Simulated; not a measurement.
# ZnSe (Stilleite): a band-gap study from PBE to G0W0 at the band limit

Wanted: the gap of ZnSe (Stilleite) by functionals, hybrids and G0W0, carried to the basis limit, with what remains uncertain.

Calculated with an electronic-structure code; density functionals, hybrids, G0W0, plane waves, PAW.

**Experimental background.**

- Gap 2.695 ± 0.003 eV: excitonic gap from free-exciton PL, not corrected for exciton binding; photoluminescence; 300 K; bulk crystal (Bridgman-grown crystal, polished and etched) (“Alloy Disordering Effects on the Thermal Conductivity and Energy Gap Temperature Dependence of Cd1−xZnxSe Ternary Crystals Grown by the Bridgman Method”, 2023, pmc:10253836).

Most raw output is cut from this account.

In doubt: masses and optical values from hybrid runs of this build are listed as unsure (step 14), which bears on the screening that GW takes from such a start.

## Step 1: The starting structure

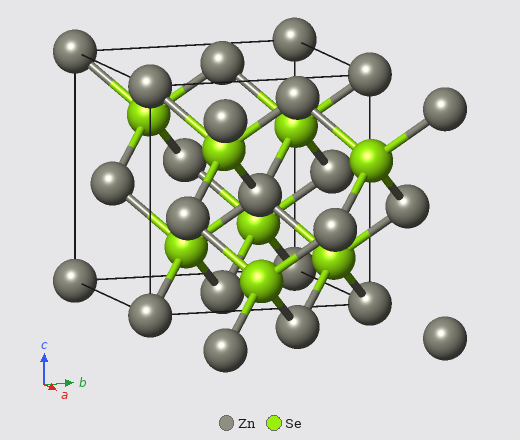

Start, viewed slightly off an axis; zinc grey, selenium green. 2×1×1 cells are drawn. This picture shows the conventional cell, with its axes. Bonds to atoms that aren't drawn are left out. Some periodic images of atoms are drawn too.

The cell and positions come from the Crystallography Open Database and are kept as given unless a step says otherwise. The default PAW set here is soft_1. Its files were made with PBE; for other functionals the partial waves and projectors stay those of PBE.

## Step 2: PBE bands

The cheap functional maps the bands first; the places of the edges decide which points the dearer methods must see.

This step: DFT, PBE, plane waves, PAW.

Input file input.yaml:

```yaml
crystal:
  lattice:
    - [0.0, 2.8338, 2.8338]
    - [2.8338, 0.0, 2.8338]
    - [2.8338, 2.8338, 0.0]
  atoms:
    - { symbol: Zn, position: [0.0, 0.0, 0.0] }
    - { symbol: Se, position: [0.25, 0.25, 0.25] }
kpoints:
  mp_grid: { grid: [8, 8, 8] }
  band_path:
    path:
      - [[0.0, 0.0, 0.0], [-0.5, -0.5, 0.0], [-0.375, -0.375, 0.25]]
      - [[-0.375, 0.0, 0.375], [0.0, 0.0, 0.0], [0.0, 0.0, 0.5], [-0.5, -0.25, 0.25], [-0.5, -0.5, 0.0]]
    npoints: 10
hamiltonian:
  xc: pbe
  pseudopotentials: { kind: paw, paw: { folder: "./paw" } }
scf:
  occupations: { method: fermi_dirac, width: 0.02 }
  n_extra_bands: 4
output:
  eigenvalues: true
  write_density: true
  write_potential: true
  elf: true
  volumetric_format: npy
```

The run is started by

```bash
dft run input.yaml --threads 3 --pin off --max-ram 92160MiB --backend cuda --events-out ev --progress --plain --runs-dir out --devices 1 --max-vram 13GiB
```

It took 16 s on 1 × NVIDIA H100 80GB HBM3 (shared by 6 runs) with 3 threads of AMD EPYC 7R13 (Zen 3), shared host; peak memory 0.91 GiB.

This step gave:

- filled bands: 14
- gap: 1.285 eV
- valence top at: Γ
- conduction bottom at: Γ
- least direct gap: 1.285 eV

The gap is direct, at Γ.

The electronic bands at the labelled points (eV, zero at the top of the highest nominally filled band):

| point | band 11 | band 12 | band 13 | band 14 | band 15 | band 16 | band 17 | band 18 |
| --- | --- | --- | --- | --- | --- | --- | --- | --- |
| Γ | -6.17 | 0.00 | 0.00 | 0.00 | 1.28 | 5.81 | 5.81 | 5.81 |
| X | -5.99 | -4.75 | -2.19 | -2.19 | 2.99 | 3.46 | 10.72 | 11.25 |
| U | -5.91 | -4.72 | -3.09 | -1.79 | 3.59 | 5.60 | 9.04 | 9.27 |
| jump to K | -5.91 | -4.72 | -3.09 | -1.79 | 3.59 | 5.60 | 9.04 | 9.27 |
| Γ | -6.17 | 0.00 | 0.00 | 0.00 | 1.28 | 5.81 | 5.81 | 5.81 |
| L | -6.01 | -5.23 | -0.87 | -0.87 | 2.54 | 6.39 | 6.39 | 8.57 |
| W | -5.87 | -4.68 | -2.76 | -2.66 | 5.48 | 5.54 | 6.97 | 7.71 |
| X | -5.99 | -4.75 | -2.19 | -2.19 | 2.99 | 3.46 | 10.72 | 11.25 |

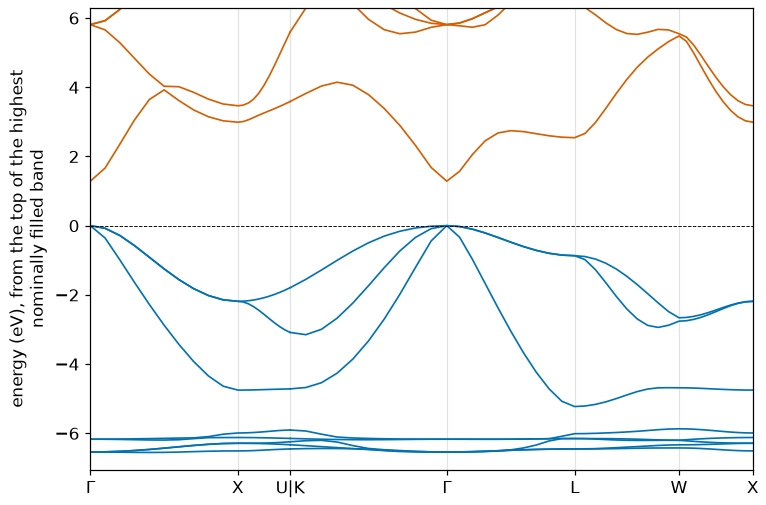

Electronic bands along the path; lines of filled and empty bands in two colours.

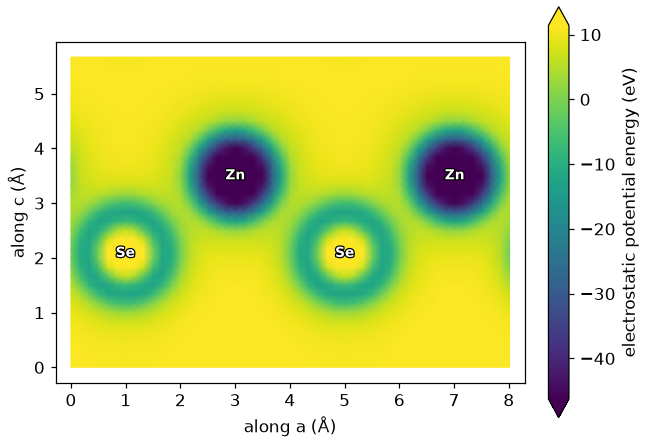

Electrostatic potential energy in the ac plane of a cell with a along [110], b along [-110] and c along [001] of the cube at fractional y = 0.000, with atoms of Zn and Se within 0.2 Å of it. With pseudopotentials it is smooth inside the atoms' cores, unlike the true potential. The map starts off the cell's origin, so that atoms lie inside it.

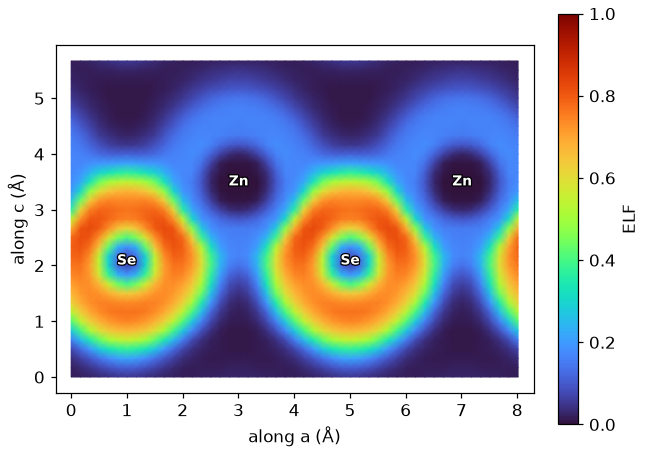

ELF in the ac plane of a cell with a along [110], b along [-110] and c along [001] of the cube at fractional y = 0.000, with atoms of Zn and Se within 0.2 Å of it. It is the smooth field of the valence electrons, not physical close to the nuclei. The map starts off the cell's origin, so that atoms lie inside it.

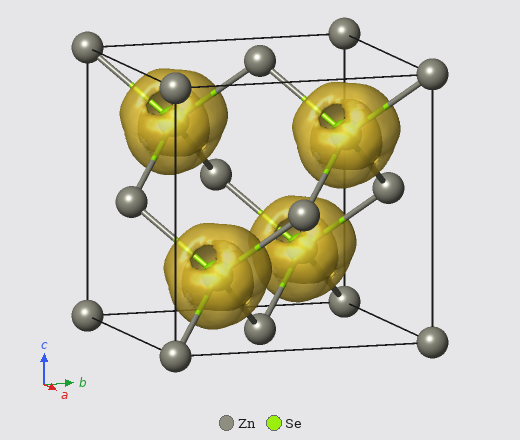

Surface of ELF = 0.74. Bonds to atoms that aren't drawn are left out.

## Step 3: LDA

A second semilocal functional shows how much of the gap hangs on that choice alone.

This step: DFT, LDA, plane waves, PAW.

Input file input.yaml:

```yaml
crystal:
  lattice:
    - [0.0, 2.8338, 2.8338]
    - [2.8338, 0.0, 2.8338]
    - [2.8338, 2.8338, 0.0]
  atoms:
    - { symbol: Zn, position: [0.0, 0.0, 0.0] }
    - { symbol: Se, position: [0.25, 0.25, 0.25] }
kpoints:
  mp_grid: { grid: [8, 8, 8] }
  band_path:
    path:
      - [0.0, 0.0, 0.0]
      - [-0.5, -0.5, 0.0]
      - [-0.375, -0.375, 0.25]
      - [-0.375, 0.0, 0.375]
      - [0.0, 0.0, 0.5]
      - [-0.5, -0.25, 0.25]
    npoints: 1
hamiltonian:
  xc: lda
  pseudopotentials: { kind: paw, paw: { folder: "./paw" } }
scf:
  occupations: { method: fixed }
  n_extra_bands: 4
output:
  eigenvalues: true
```

It took 11 s on 1 × NVIDIA H100 80GB HBM3 (shared by 6 runs) with 3 threads; peak memory 0.88 GiB.

Numbers from this step:

```yaml
gap: 1.029 eV
valence_top_at: Γ
conduction_bottom_at: Γ
least_direct_gap: 1.029 eV
```

The gap stands −0.26 eV against PBE.

## Step 4: PBE+SOC

Spin-orbit coupling can split or shift the edges; a non-collinear run measures by how much.

This step: DFT, PBE with spin-orbit coupling, plane waves, PAW.

input.yaml, the sections that differ from step 3:

```yaml
hamiltonian:
  xc: pbe
  pseudopotentials: { kind: paw_fr, paw: { folder: "./paw" } }
scf:
  occupations: { method: fermi_dirac, width: 0.02 }
  n_extra_bands: 8
magnetization:
  noncollinear: true
  spin_orbit: true
# crystal, kpoints, output: as in step 3
```

The job ended after 16 s (1 × NVIDIA H100 80GB HBM3 (shared by 6 runs) with 3 threads; peak memory 1 GiB; 13 s of CPU time).

This step gave:

| Quantity | Value |
| --- | --- |
| gap | 1.160 eV |
| valence top at | Γ |
| conduction bottom at | Γ |
| least direct gap | 1.160 eV |

The gap stands −0.12 eV against PBE.

## Step 5: r2SCAN

r2SCAN sits between gradient functionals and hybrids in what it does to gaps, at little more than semilocal cost.

This step: DFT, r2SCAN, plane waves, PAW.

input.yaml, the sections that differ from step 4:

```yaml
hamiltonian:
  xc: r2scan
  pseudopotentials: { kind: paw, paw: { folder: "./paw" } }
scf:
  occupations: { method: fixed }
  n_extra_bands: 4
# crystal, kpoints, output: as in step 4
# magnetization: removed
```

The job ended after 13 s (1 × NVIDIA H100 80GB HBM3 (shared by 6 runs) with 3 threads; peak memory 0.92 GiB; 3.5 s of CPU time).

This step gave:

```
gap                  : 1.859 eV
valence top at       : Γ
conduction bottom at : Γ
least direct gap     : 1.859 eV
```

The gap stands +0.57 eV against PBE.

## Step 6: HSE06

The screened hybrid is the usual rung above semilocal functionals: a quarter of exact exchange, cut off beyond a few ångström.

This step: DFT, HSE06, plane waves, PAW.

Edit input.yaml of step 5 so:

```diff
@@ -9,3 +9,3 @@
 kpoints:
-  mp_grid: { grid: [8, 8, 8] }
+  mp_grid: { grid: [4, 4, 4] }
   band_path:
@@ -20,3 +20,3 @@
 hamiltonian:
-  xc: r2scan
+  xc: hse06
   pseudopotentials: { kind: paw, paw: { folder: "./paw" } }
```

Wall time 25 s (1 × NVIDIA H100 80GB HBM3 (shared by 6 runs) with 3 threads); peak memory 1 GiB.

This step gave:

| Item | Value |
| --- | --- |
| gap | 2.434 eV |
| valence top at | Γ |
| conduction bottom at | Γ |
| least direct gap | 2.434 eV |

The gap stands +1.15 eV against PBE.

## Step 7: PBE0

PBE0 differs from HSE06 by long-range exchange, so the pair shows what that tail is worth.

This step: DFT, PBE0, plane waves, PAW.

Edit input.yaml of step 6 so:

```diff
@@ -20,3 +20,3 @@
 hamiltonian:
-  xc: hse06
+  xc: pbe0
   pseudopotentials: { kind: paw, paw: { folder: "./paw" } }
```

It took 21 s on 1 × NVIDIA H100 80GB HBM3 (shared by 6 runs) with 3 threads; peak memory 1 GiB.

Numbers from this step:

```yaml
gap: 3.097 eV
valence_top_at: Γ
conduction_bottom_at: Γ
least_direct_gap: 3.097 eV
```

The gap stands +1.81 eV against PBE.

## Step 8: DDH-PBE0

Here the share of exact exchange is set once to one over ε∞ of the semilocal ground state, the screening that GW applies at long range.

This step: DFT, dielectric-dependent PBE0 (fraction 1/eps_inf of PBE), plane waves, PAW.

input.yaml, the sections that differ from step 7:

```yaml
crystal:
  lattice:
    - [0.0, 2.8338, 2.8338]
    - [2.8338, 0.0, 2.8338]
    - [2.8338, 2.8338, 0.0]
  atoms:
    - { symbol: Zn, position: [0.0, 0.0, 0.0] }
    - { symbol: Se, position: [0.25, 0.25, 0.25] }
  host: atoms
hamiltonian:
  xc:
    exchange: pbe
    correlation: pbe
    exx: { coeff: inverse_dielectric }
  pseudopotentials: { kind: paw, paw: { folder: "./paw" } }
output:
  eigenvalues: true
  write_density: true
  write_potential: true
  elf: true
  volumetric_format: npy
# kpoints, scf: as in step 7
```

Wall time 38 s (1 × NVIDIA H100 80GB HBM3 (shared by 6 runs) with 3 threads); peak memory 1.1 GiB; 20 s of CPU time.

This step gave:

- gap: 2.264 eV
- valence top at: Γ
- conduction bottom at: Γ
- least direct gap: 2.264 eV
- exact-exchange fraction: 0.1379

The gap stands +0.98 eV against PBE; the share of exchange is 0.138, one over an ε∞ of 7.3.

## Step 9: Dielectric tensor

ε∞ sets how strongly the crystal screens. Perturbation theory gives it with local fields and without a sum over empty bands.

This step: dielectric response by perturbation theory, PBE, plane waves, PAW.

Input file input.yaml:

```yaml
crystal:
  lattice:
    - [0.0, 2.8338, 2.8338]
    - [2.8338, 0.0, 2.8338]
    - [2.8338, 2.8338, 0.0]
  atoms:
    - { symbol: Zn, position: [0.0, 0.0, 0.0] }
    - { symbol: Se, position: [0.25, 0.25, 0.25] }
kpoints:
  mp_grid: { grid: [6, 6, 6] }
hamiltonian:
  xc: pbe
  pseudopotentials: { kind: paw, paw: { folder: "./paw" } }
scf:
  occupations: { method: fixed }
dielectric: {}
```

It took 34 s on 1 × NVIDIA H100 80GB HBM3 (shared by 6 runs) with 3 threads; peak memory 1.2 GiB; 19 s of CPU time.

This step gave:

```
stated error of ε∞ : 0.02
```

One over ε∞ averages 0.14, under the quarter of exact exchange in PBE0, which by this rule of thumb may open the gap too far.

High-frequency dielectric tensor:

```
7.25 0.00 0.00
0.00 7.25 0.00
0.00 0.00 7.25
```

## Step 10: G0W0, 6×6×6 mesh, 48 empty bands, screening to 60 eV

Now the one-shot GW correction: screening in the RPA, then the self-energy of the levels asked for.

This step: G0W0 on PBE, plane waves, PAW.

Edit input.yaml of step 9 so:

```diff
@@ -15,2 +15,7 @@
   occupations: { method: fixed }
-dielectric: {}
+gw:
+  n_empty_bands: 48
+  ecut_chi: 60
+  qp_bands: [v2, c2]
+  qp_kpoints: band_edges
+  screening: { model: contour_deformation }
```

Wall time 20 s (1 × NVIDIA H100 80GB HBM3 (shared by 6 runs) with 3 threads); peak memory 1 GiB; 7.8 s of CPU time.

This step gave:

```
bands summed                                 : 62
RPA ε∞ on this mesh (eigenvalues)            : 8.525, 8.525, 8.525
plane waves in the screening matrix          : 59
G0W0 gap on the mesh                         : 2.434 eV
k of the valence top                         : 0, 0, 0
k of the conduction bottom                   : 0, 0, 0
starting gap on the mesh                     : 1.283 eV
least direct G0W0 gap on the computed points : 2.434 eV
```

The gap on the mesh goes from 1.28 eV to 2.43 eV, a correction of +1.15 eV. Between the two edge states, bare exchange in place of the xc potential would open the gap by 6.94 eV, and correlation takes back 5.79 eV.

## Step 11: G0W0, 6×6×6 mesh, 135 empty bands, screening to 120 eV

Bands and screening cutoff are moved together, since each hides the error of the other.

Edit input.yaml of step 10 so:

```diff
@@ -16,4 +16,4 @@
 gw:
-  n_empty_bands: 48
-  ecut_chi: 60
+  n_empty_bands: 135
+  ecut_chi: 120
   qp_bands: [v2, c2]
```

It took 30 s on 1 × NVIDIA H100 80GB HBM3 (shared by 6 runs) with 3 threads; peak memory 1.2 GiB.

Numbers from this step:

```
bands summed                                 : 149
RPA ε∞ on this mesh (eigenvalues)            : 8.530, 8.530, 8.530
plane waves in the screening matrix          : 137
G0W0 gap on the mesh                         : 2.391 eV
k of the valence top                         : 0, 0, 0
k of the conduction bottom                   : 0, 0, 0
starting gap on the mesh                     : 1.283 eV
least direct G0W0 gap on the computed points : 2.391 eV
```

Against the run with 6×6×6 mesh, 48 empty bands, screening to 60 eV, the gap moves by −0.04 eV.

## Step 12: G0W0, 6×6×6 mesh, 292 empty bands, screening to 200 eV

Edit input.yaml of step 11 so:

```diff
@@ -16,4 +16,4 @@
 gw:
-  n_empty_bands: 135
-  ecut_chi: 120
+  n_empty_bands: 292
+  ecut_chi: 200.0
   qp_bands: [v2, c2]
```

Elapsed: 31 s, on 1 × NVIDIA H100 80GB HBM3 (shared by 6 runs) with 3 threads; peak memory 1.4 GiB; 17 s of CPU time.

This step gave:

```
bands summed                                 : 306
RPA ε∞ on this mesh (eigenvalues)            : 8.530, 8.530, 8.530
plane waves in the screening matrix          : 283
q-points in the mesh                         : 216
G0W0 gap on the mesh                         : 2.365 eV
k of the valence top                         : 0, 0, 0
k of the conduction bottom                   : 0, 0, 0
starting gap on the mesh                     : 1.283 eV
Z at the valence top                         : 0.7630
Z at the conduction bottom                   : 0.7915
least direct G0W0 gap on the computed points : 2.365 eV
```

Against the run with 6×6×6 mesh, 135 empty bands, screening to 120 eV, the gap moves by −0.03 eV.

Limits: finite bands, cutoff and mesh; no spin-orbit coupling. v1 is the top filled band, c1 the lowest empty one. The levels before and after the correction (eV, zero at the valence-band top of each column):

|  | conduction bottom | valence top |
| --- | --- | --- |
| Kohn-Sham | 1.28 | 0.00 |
| G0W0 | 2.37 | 0.00 |

|  | level | occupation | energy (eV) |
| --- | --- | --- | --- |
| Kohn-Sham | Γ v2-v1 | 2 | 0.000 |
| Kohn-Sham | Γ c1 | 0 | 1.283 |
| Kohn-Sham | Γ c2 | 0 | 5.806 |
| G0W0 | Γ v2-v1 | 2 | 0.000 |
| G0W0 | Γ c1 | 0 | 2.365 |
| G0W0 | Γ c2 | 0 | 6.904 |

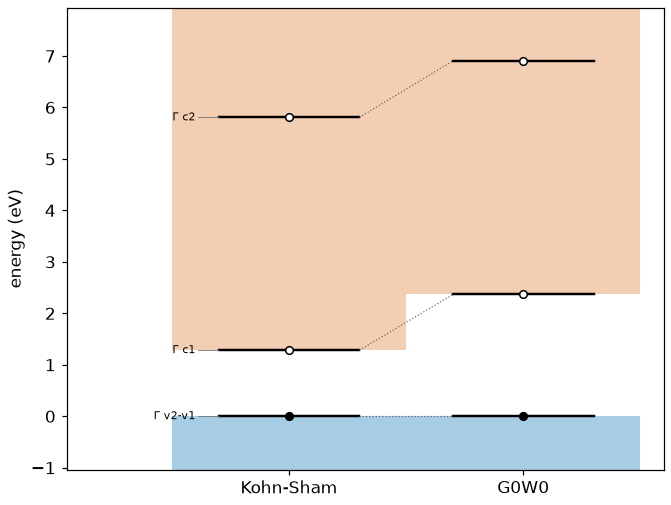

Levels before and after the correction. Shaded: valence and conduction bands. Filled marks are occupied levels, open marks empty ones.

The parts of the quasiparticle energy at the two band edges (eV; QP = start + Σx + Σc − Vxc):

| run | edge | start | Σx | Σc | Vxc | Z | QP |
| --- | --- | --- | --- | --- | --- | --- | --- |
| 62 bands | valence top | 6.54 | -21.81 | 2.41 | -18.89 | 0.77 | 6.03 |
| 62 bands | conduction bottom | 7.83 | -9.81 | -3.38 | -13.83 | 0.79 | 8.47 |
| 149 bands | valence top | 6.54 | -21.81 | 2.16 | -18.89 | 0.76 | 5.79 |
| 149 bands | conduction bottom | 7.83 | -9.81 | -3.67 | -13.83 | 0.79 | 8.18 |
| 306 bands | valence top | 6.54 | -21.81 | 2.03 | -18.89 | 0.76 | 5.66 |
| 306 bands | conduction bottom | 7.83 | -9.81 | -3.83 | -13.83 | 0.79 | 8.02 |

## Step 13: G0W0@PBE, 4×4×4 mesh, 135 empty bands, screening to 120 eV

A second mesh at equal bands and cutoff isolates the sampling error. Bands and cutoff differ from the step before, so it is read against an earlier run that matches them.

Edit input.yaml of step 12 so:

```diff
@@ -9,3 +9,3 @@
 kpoints:
-  mp_grid: { grid: [6, 6, 6] }
+  mp_grid: { grid: [4, 4, 4] }
 hamiltonian:
@@ -16,4 +16,4 @@
 gw:
-  n_empty_bands: 292
-  ecut_chi: 200.0
+  n_empty_bands: 135
+  ecut_chi: 120
   qp_bands: [v2, c2]
```

Run time: 19 s. Hardware: 1 × NVIDIA H100 80GB HBM3 (shared by 6 runs) with 3 threads; peak memory 1.1 GiB; 7.4 s of CPU time.

This step gave:

* bands summed: 149
* RPA ε∞ on this mesh (eigenvalues): 13.66, 13.66, 13.66
* plane waves in the screening matrix: 137
* G0W0 gap on the mesh: 2.308 eV
* k of the valence top: 0, 0, 0
* k of the conduction bottom: 0, 0, 0
* starting gap on the mesh: 1.272 eV
* least direct G0W0 gap on the computed points: 2.308 eV

Against the run with 6×6×6 mesh, 135 empty bands, screening to 120 eV, the gap moves by −0.08 eV.

## Step 14: G0W0@HSE06, 6×6×6 mesh, 135 empty bands, screening to 120 eV

One-shot GW remembers its start. Another functional's orbitals and levels show by how much.

This step: G0W0 on HSE06, plane waves, PAW.

Edit input.yaml of step 13 so:

```diff
@@ -9,5 +9,5 @@
 kpoints:
-  mp_grid: { grid: [4, 4, 4] }
+  mp_grid: { grid: [6, 6, 6] }
 hamiltonian:
-  xc: pbe
+  xc: hse06
   pseudopotentials: { kind: paw, paw: { folder: "./paw" } }
```

Run time: 34 s. Hardware: 1 × NVIDIA H100 80GB HBM3 (shared by 6 runs) with 3 threads; peak memory 1.4 GiB.

This step gave:

* bands summed: 149
* RPA ε∞ on this mesh (eigenvalues): 5.499, 5.499, 5.499
* plane waves in the screening matrix: 137
* G0W0 gap on the mesh: 2.961 eV
* k of the valence top: 0, 0, 0
* k of the conduction bottom: 0, 0, 0
* starting gap on the mesh: 2.413 eV
* least direct G0W0 gap on the computed points: 2.961 eV

Against the run with 6×6×6 mesh, 135 empty bands, screening to 120 eV on PBE, the gap moves by +0.57 eV, while the start moved by +1.13 eV.

## Step 15: G0W0@PBE, 6×6×6 mesh, 135 empty bands, screening to 120 eV, plasmon pole

A plasmon pole stands in for the full frequency dependence of the screening; this run shows what that costs in accuracy.

This step: G0W0 on PBE, plane waves, PAW.

Edit input.yaml of step 14 so:

```diff
@@ -11,3 +11,3 @@
 hamiltonian:
-  xc: hse06
+  xc: pbe
   pseudopotentials: { kind: paw, paw: { folder: "./paw" } }
@@ -20,2 +20,2 @@
   qp_kpoints: band_edges
-  screening: { model: contour_deformation }
+  screening: { model: godby_needs }
```

Run time: 21 s. Hardware: 1 × NVIDIA H100 80GB HBM3 (shared by 6 runs) with 3 threads; peak memory 1.3 GiB.

This step gave:

| Property | Result |
| --- | --- |
| bands summed | 149 |
| plasmon-pole fit frequency | 29.13 eV |
| RPA ε∞ on this mesh (eigenvalues) | 8.530, 8.530, 8.530 |
| plane waves in the screening matrix | 137 |
| G0W0 gap on the mesh | 2.421 eV |
| k of the valence top | 0, 0, 0 |
| k of the conduction bottom | 0, 0, 0 |
| starting gap on the mesh | 1.283 eV |
| least direct G0W0 gap on the computed points | 2.421 eV |

Against the run with 6×6×6 mesh, 135 empty bands, screening to 120 eV, the gap moves by +0.03 eV.

(Part 1 of 2 ends here.)

[Paths, hosts, dates, memory and timing lines, banners, echoed tables and standing remarks are left out of the program output.]

[Logs are printed without paths, hosts, clocks, repeated set-up lines and the standing remarks that a program may print on its own settings, such as how far it seeks lower states.]

[Runs of the session that timed out or met a known fault of the program may be left out.]

[Cells called generated may have been cut or substituted from an entry of the Crystallography Open Database or the Materials Project.]

[Hosts, paths, dates, database ids (printed as entryN), source tags and the programs' standing remarks are cut or masked in the printed files.]
